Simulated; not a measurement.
# Bands by layer and vacuum level of monolayer CuSi2P3, part 2 of 4

How far below the vacuum do the levels of monolayer CuSi2P3 lie, and where along the normal do they sit?

DFT, PBEsol, plane-wave PAW, default files, scalar-relativistic (the session's first sound run).

So far: Starting point; The crystal that the slab is cut from.

## (3) Relaxing the atoms

System of this step: CuSi2P3. The cell holds 12 atoms: 6 P, 2 Cu and 4 Si. Its edges and angles: a = 3.638 Å, b = 6.442 Å, c = 21.731 Å, α = 90.0°, β = 90.0°, γ = 90.0°. It derives from CuSi2P3. How the cell was made: sheets cut from a layered crystal; 1 sheet. Regions: L1, 4 atoms (1 Si, 2 P and 1 Cu); L2, 2 atoms (1 Si and 1 Cu); L3, 2 atoms (2 P); rest, 4 atoms (2 Si and 2 P). Vacuum lies along c.

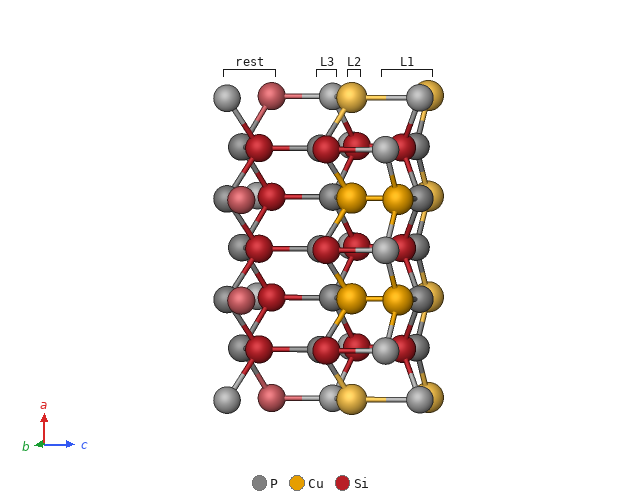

The cell of this step (phosphorus grey, copper orange, silicon red). 2×1×1 cells are drawn. Some periodic images of atoms are drawn too.

Levels and vacuum steps follow bond lengths, so the atoms are relaxed first. A dipole correction cancels the field between unlike faces. A dispersion term is on.

input.yaml

```yaml
crystal:
  lattice:
    - [3.63834, 0.0, 0.0]
    - [0.0, 6.441671686, 0.0]
    - [0.0, 0.0, 21.731289717]
  atoms:
    - { symbol: P, position: [0.5, 0.553310936, 0.654875523] }
    - { symbol: Cu, position: [0.5, 0.881517282, 0.634743051] }
    - { symbol: P, position: [0.0, 0.059286716, 0.622986894] }
    - { symbol: Si, position: [0.0, 0.398553518, 0.616878017] }
    - { symbol: Cu, position: [0.5, 0.533656534, 0.538998152] }
    - { symbol: Si, position: [0.0, 0.02594146, 0.521538574] }
    - { symbol: P, position: [0.0, 0.694577045, 0.494524779] }
    - { symbol: P, position: [0.5, 0.21454663, 0.490222782] }
    - { symbol: Si, position: [0.0, 0.704365383, 0.391419285] }
    - { symbol: Si, position: [0.5, 0.203041588, 0.386812676] }
    - { symbol: P, position: [0.5, 0.868841098, 0.345573598] }
    - { symbol: P, position: [0.0, 0.375070964, 0.345124477] }
kpoints:
  mp_grid: { grid: [8, 6, 1] }
scf:
  occupations: { method: fermi_dirac, width: 0.05 }
  n_extra_bands: 11
hamiltonian:
  xc: pbesol
  pseudopotentials: { kind: paw }
  dispersion: d3bj
output:
  forces: true
  write_potential: true
  volumetric_format: []
efield:
  axis: 3
  dipole_correction: true
relax:
  f_tol: 0.03
  max_steps: 45
```

Started as:

```
$ dft run input.yaml --threads 4 --pin off --max-ram 8192MiB --backend cpu --events-out ev --progress --plain --runs-dir out
```

Numbers of over 12 decimals in the logs are rounded to 6 here.

Log:

```text
[...]
Crystal: 12 atoms, lattice volume = 509.316 Å³
Basis set: ecut = 420 eV, 9933 PW (Γ), exchange–correlation on 50×90×300 points (8 copies of the dense FFT grid, shifted against one another)
Bands: 53, of which v1, the nominal top of the filled ones, is band 42 counted from 1 (41 counted from 0)
Symmetry: 2 space group operations
[...]
k-points: 20 of 48 (time reversal used)
[...]
SCF iter   1: F=—  HF=-20107.553342 eV  |F-HF|=—  |Δ(HF+E_count)|=         —  Δρ=4.80e-3  dr2=2.18e-1  ethr=1.77e-3  p=0.023 e·Å  D=8.07e-3 V/Å  ΔV_dip=-0.18 eV  dr2_dipole=2.50e-2  V_vac-E_F(+/−)=4.57/4.75 eV  ⟨swp⟩=11.1  Hψ=6241  notcnv=0  defer=23
efield: sawtooth ramp at fractional position 0.9500 (placed from the atoms, in the widest stretch of the axis that holds none; the zero of the levels goes with the place), width 0.1000; the density the first Hamiltonian is built on has a dipole p = 0.023 e·Å; the dipole correction subtracts the counter field D = 8.07e-3 V/Å, which shifts the + side's vacuum level by -0.18 eV against the − side's; the planar-averaged density in the ramp window peaks in size at 6.2e-5 e/Å³
[...]
SCF iter   2: F=—  HF=-20107.639754 eV  |F-HF|=—  |Δ(HF+E_count)|=   8.64e-2  Δρ=6.44e-3  dr2=1.13e0  ethr=2.59e-4  p=-0.015 e·Å  D=-5.34e-3 V/Å  ΔV_dip=0.12 eV  dr2_dipole=3.94e-1  V_vac-E_F(+/−)=4.51/4.39 eV  ⟨swp⟩=4.5  Hψ=2471  notcnv=0  defer=69  recentre
[...]
SCF iter   8: F=-20107.514181 eV  HF=-20107.514174 eV  |F-HF|=6.40e-6  |Δ(HF+E_count)|=   1.73e-5  Δρ=1.86e-5  dr2=2.89e-6  ethr=2.68e-8  p=0.053 e·Å  D=1.88e-2 V/Å  ΔV_dip=-0.41 eV  dr2_dipole=1.58e-8  V_vac-E_F(+/−)=4.36/4.77 eV  ⟨swp⟩=12.9  Hψ=10415  notcnv=0
SCF 1 converged in 8 iterations: F = -20107.514181 eV  dr2 = 2.89e-6
[...]
relax step   1: F+E_penalty+E_count = -20107.51418070 eV  Δ(F+E_penalty+E_count) = +0.000e0 eV  max|allowed force component| = 3.721e-1 eV/Å  Δτ_max = 0.0000 Å  (8 SCF iters, dr2 threshold 2.25e-5 eV, accepted)
[...]
iter 1 solved again at ethr=6.35e-5 eV; its pass at ethr=3.10e-3 eV (dr2=5.34e-2 eV) is discarded
SCF iter   1: F=—  HF=-20107.580989 eV  |F-HF|=—  |Δ(HF+E_count)|=         —  Δρ=4.28e-3  dr2=5.49e-2  ethr=6.35e-5  p=0.053 e·Å  D=1.88e-2 V/Å  ΔV_dip=-0.41 eV  dr2_dipole=7.59e-6  V_vac-E_F(+/−)=4.38/4.79 eV  ⟨swp⟩=2.0  Hψ=4632  notcnv=0  defer=63
efield: sawtooth ramp at fractional position 0.9500 (handed on by an earlier solve), width 0.1000; the density the first Hamiltonian is built on has a dipole p = 0.053 e·Å; the dipole correction subtracts the counter field D = 1.88e-2 V/Å, which shifts the + side's vacuum level by -0.41 eV against the − side's; the planar-averaged density in the ramp window peaks in size at 4.2e-6 e/Å³
[...]
SCF iter   2: F=—  HF=-20107.576084 eV  |F-HF|=—  |Δ(HF+E_count)|=   4.91e-3  Δρ=2.96e-3  dr2=4.18e-2  ethr=6.35e-5  p=0.048 e·Å  D=1.72e-2 V/Å  ΔV_dip=-0.37 eV  dr2_dipole=2.88e-5  V_vac-E_F(+/−)=4.39/4.77 eV  ⟨swp⟩=2.9  Hψ=1948  notcnv=0  defer=63
[...]
SCF iter   6: F=-20107.565960 eV  HF=-20107.565948 eV  |F-HF|=1.16e-5  |Δ(HF+E_count)|=   1.61e-6  Δρ=4.15e-5  dr2=7.64e-6  ethr=1.03e-8  p=0.051 e·Å  D=1.82e-2 V/Å  ΔV_dip=-0.40 eV  dr2_dipole=1.51e-7  V_vac-E_F(+/−)=4.43/4.82 eV  ⟨swp⟩=11.8  Hψ=10537  notcnv=0
SCF 2 converged in 6 iterations: F = -20107.565960 eV  dr2 = 7.64e-6
  Residual-converged pass: ⟨swp⟩=1.0  Hψ=1140  notcnv=0  max |occ|·‖R‖ = 7.0e-9 eV (tolerance 1.0e-8 eV)  dr2=7.64e-6  dr2_onsite=2.42e-6  max |Δocc| = 2.1e-10
relax step   2: F+E_penalty+E_count = -20107.56595974 eV  Δ(F+E_penalty+E_count) = -5.178e-2 eV  max|allowed force component| = 1.478e-1 eV/Å  Δτ_max = 0.0745 Å  (6 SCF iters, dr2 threshold 8.65e-6 eV, accepted)
SCF iter   1: F=—  HF=-20107.575827 eV  |F-HF|=—  |Δ(HF+E_count)|=         —  Δρ=1.46e-3  dr2=7.72e-3  ethr=8.00e-5  p=0.051 e·Å  D=1.82e-2 V/Å  ΔV_dip=-0.40 eV  dr2_dipole=3.16e-4  V_vac-E_F(+/−)=4.42/4.82 eV  ⟨swp⟩=4.5  Hψ=2599  notcnv=0  defer=63
[...]
SCF iter   6: F=-20107.573632 eV  HF=-20107.573628 eV  |F-HF|=4.23e-6  |Δ(HF+E_count)|=   6.25e-6  Δρ=1.49e-5  dr2=8.01e-7  ethr=1.63e-9  p=0.048 e·Å  D=1.70e-2 V/Å  ΔV_dip=-0.37 eV  dr2_dipole=1.76e-8  V_vac-E_F(+/−)=4.44/4.81 eV  ⟨swp⟩=11.0  Hψ=9795  notcnv=0
SCF 3 converged in 6 iterations: F = -20107.573632 eV  dr2 = 8.01e-7
relax step   3: F+E_penalty+E_count = -20107.57363197 eV  Δ(F+E_penalty+E_count) = -7.672e-3 eV  max|allowed force component| = 8.862e-2 eV/Å  Δτ_max = 0.0328 Å  (6 SCF iters, dr2 threshold 1.37e-6 eV, accepted)
[...]
relax step   4: F+E_penalty+E_count = -20107.57455971 eV  Δ(F+E_penalty+E_count) = -9.277e-4 eV  max|allowed force component| = 1.035e-1 eV/Å  Δτ_max = 0.0512 Å  (7 SCF iters, dr2 threshold 1.24e-6 eV, accepted)
[...]
relax step   5: F+E_penalty+E_count = -20107.57754216 eV  Δ(F+E_penalty+E_count) = -2.982e-3 eV  max|allowed force component| = 2.220e-2 eV/Å  Δτ_max = 0.0264 Å  (5 SCF iters, dr2 threshold 3.85e-6 eV, accepted)
[...]
SCF iter   4: F=-20107.577544 eV  HF=-20107.577544 eV  |F-HF|=1.77e-8  |Δ(HF+E_count)|=   1.99e-8  Δρ=1.77e-6  dr2=2.63e-8  ethr=1.19e-10  p=0.044 e·Å  D=1.56e-2 V/Å  ΔV_dip=-0.34 eV  dr2_dipole=1.13e-10  V_vac-E_F(+/−)=4.45/4.79 eV  ⟨swp⟩=10.2  Hψ=8818  notcnv=0
SCF 6 converged in 4 iterations: F = -20107.577544 eV  dr2 = 2.63e-8
relax step   6: F+E_penalty+E_count = -20107.57754393 eV  Δ(F+E_penalty+E_count) = -1.774e-6 eV  max|allowed force component| = 2.227e-2 eV/Å  Δτ_max = 0.0000 Å  (4 SCF iters, accepted)
NSCF: frozen V_eff on 20 k-points
the band table was solved once a step of the walk had ended and its energy, with any forces and stress, was formed, with the checks that follow a solve (6184 applications of the Hamiltonian). They found nothing against the state; the energy, forces and stress were not computed again (output.eigenvalues in the input reference)
SCF converged after 4 iterations
Free energy (F): -20107.577544 eV
[...]
Internal energy: -20107.564758 eV  (E = F + TS)
E sigma→0 (E₀):  -20107.571151 eV
Entropy (-TS):   -0.012786 eV (-1.066 meV/atom)
Fermi energy:    0.883459 eV
Dipole field:    D = 0.015654 V/Å  (p = 0.044060 e·Å, saw-weighted, corrected)
Work function:   Φ+ = 4.4483 eV   Φ− = 4.7885 eV
Levels:          The Fermi level and band energies are counted from a zero that moves with the ramp; work functions are not
[...]
--- Forces (eV/Å), atoms counted from 1 ---
  atom   1  P     -0.00000000     0.02226752    -0.02083648
  atom   2  Cu     0.00000000    -0.01656999     0.00576905
  atom   3  P     -0.00000000     0.01551884    -0.00614524
  atom   4  Si     0.00000000    -0.01356052     0.01399790
  atom   5  Cu    -0.00000000     0.00157125     0.00662081
  atom   6  Si     0.00000000     0.00268814     0.00880235
  atom   7  P     -0.00000000     0.00357177    -0.01499562
  atom   8  P     -0.00000000    -0.01156695    -0.00069433
  atom   9  Si     0.00000000    -0.00609598     0.00745836
  atom  10  Si     0.00000000    -0.00223927     0.00120800
  atom  11  P     -0.00000000     0.00470953    -0.00898069
  atom  12  P     -0.00000000    -0.00030585     0.00779116
  max |Σ_I F_I| component: 1.15e-5 eV/Å
--- Band table (eV; the first three rows and the last of 20) ---
  k-point 0: bands = [... 38 lower, -0.3212, -0.1145, 0.7687, 1.0799, 1.2732, 1.5907, 1.6061, 1.7477, ... 7 higher]
  k-point 1: bands = [... 38 lower, -0.6548, -0.2795, 0.6608, 1.1297, 1.1465, 1.5674, 1.7745, 2.0116, ... 7 higher]
  k-point 2: bands = [... 38 lower, -0.9638, -0.4755, 0.4861, 0.8809, 1.2239, 1.7462, 1.7739, 1.9934, ... 7 higher]
  k-point 19: bands = [... 38 lower, -1.2137, -1.0373, -0.6746, -0.1483, 0.5240, 1.0144, 1.0469, 2.0228, ... 7 higher]
--- Relaxed structure (6 steps of the walk, 6 accepted, 0 SCFs on fresh bases) ---
  F+E_penalty+E_count = -20107.57754393 eV   max|allowed force component| = 2.227e-2 eV/Å
  atoms:
    - { symbol: P, position: [0.5, 0.554222, 0.650820] }
    - { symbol: Cu, position: [0.5, 0.883391, 0.631313] }
    - { symbol: P, position: [4.0451537150714068e-19, 0.061345, 0.623300] }
    - { symbol: Si, position: [7.927573508549128e-19, 0.402587, 0.610667] }
    - { symbol: Cu, position: [0.5, 0.528590, 0.537659] }
    - { symbol: Si, position: [-1.0100002501246962e-18, 0.020803, 0.521965] }
    - { symbol: P, position: [-1.1650624728068586e-18, 0.688650, 0.496146] }
    - { symbol: P, position: [0.5, 0.210901, 0.491866] }
    - { symbol: Si, position: [4.897137777535996e-19, 0.706857, 0.393880] }
    - { symbol: Si, position: [0.5, 0.206191, 0.388909] }
    - { symbol: P, position: [0.5, 0.870846, 0.349208] }
    - { symbol: P, position: [6.399910946157053e-19, 0.378327, 0.347965] }
```

The job ended after 67 s (4 threads of Arm Neoverse V2, shared host; peak memory 1.2 GiB; 4.4 min of CPU time).

Relaxation path:

| step | energy less that of the first step (eV) | largest force component (eV/Å) |
| --- | --- | --- |
| 1 | 0.0000 | 0.3721 |
| 2 | -0.0518 | 0.1478 |
| 3 | -0.0595 | 0.0886 |
| 4 | -0.0604 | 0.1035 |
| 5 | -0.0634 | 0.0222 |
| 6 | -0.0634 | 0.0223 |

Forces are held to the 2 operations that the run works with; a distortion that breaks them can't arise in this run.

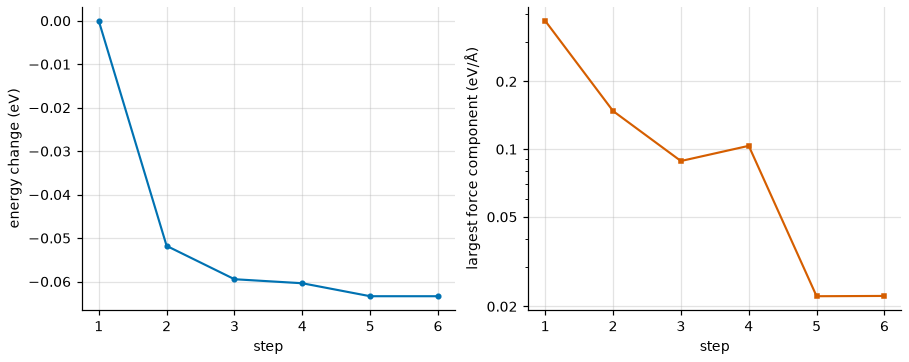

Energy and largest force along the relaxation.

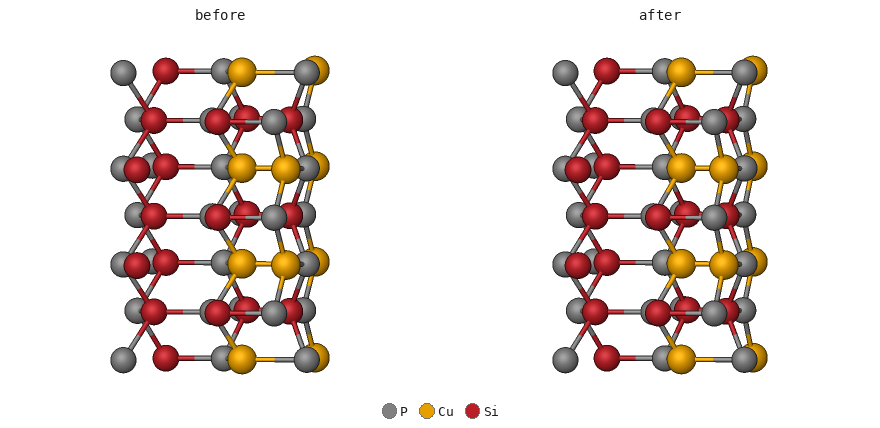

The structure before and after the relaxation, drawn at the same scale.

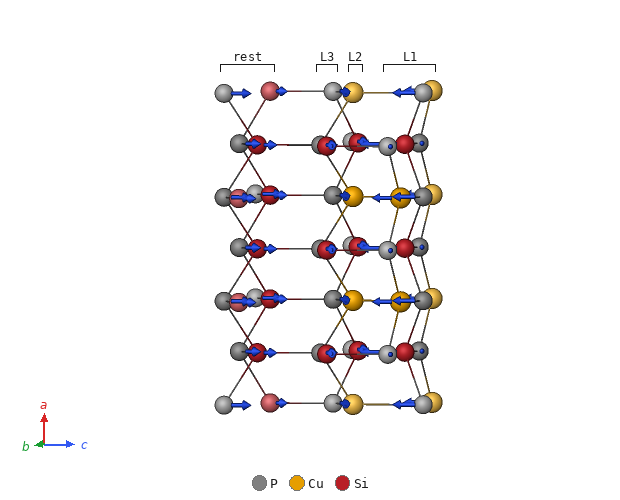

Displacements in the relaxation, exaggerated; the longest in the cell stands for 0.14 Å. 2×1×1 cells are drawn. Some periodic images of atoms are drawn too.

The atoms that moved most (Å):

| atom | dx | dy | dz | length |
| --- | --- | --- | --- | --- |
| Si4 | 0.000 | 0.026 | -0.135 | 0.137 |
| P1 | 0.000 | 0.006 | -0.088 | 0.088 |
| P11 | 0.000 | 0.013 | 0.079 | 0.080 |
| Cu2 | 0.000 | 0.012 | -0.075 | 0.076 |
| P12 | 0.000 | 0.021 | 0.062 | 0.065 |
| Si9 | 0.000 | 0.016 | 0.053 | 0.056 |
| P7 | 0.000 | -0.038 | 0.035 | 0.052 |
| Si10 | 0.000 | 0.020 | 0.046 | 0.050 |

Numbers from this step:

```yaml
free_energy: -20107.5775 eV
energy_at_zero_smearing: -20107.5712 eV
smearing_term_ts: 0.01279 eV
fermi_energy: 0.8835 eV
work_function_upper_face: 4.448 eV
work_function_lower_face: 4.788 eV
```

The relaxation ends 5.3 meV an atom lower, with a largest force component of 0.022 eV/Å.

[end of part 2 of 4]

[Logs are printed without paths, hosts, clocks, repeated set-up lines and the standing remarks that a program may print on its own settings, such as how far it seeks lower states.]

[Hosts, paths, dates, database ids (printed as entryN), source tags and the programs' standing remarks are cut or masked in the printed files.]

[Maps of the electrostatic potential energy from the program leave out the sawtooth potential of an applied field or a dipole correction, so their vacuum need not be flat; work functions include it.]
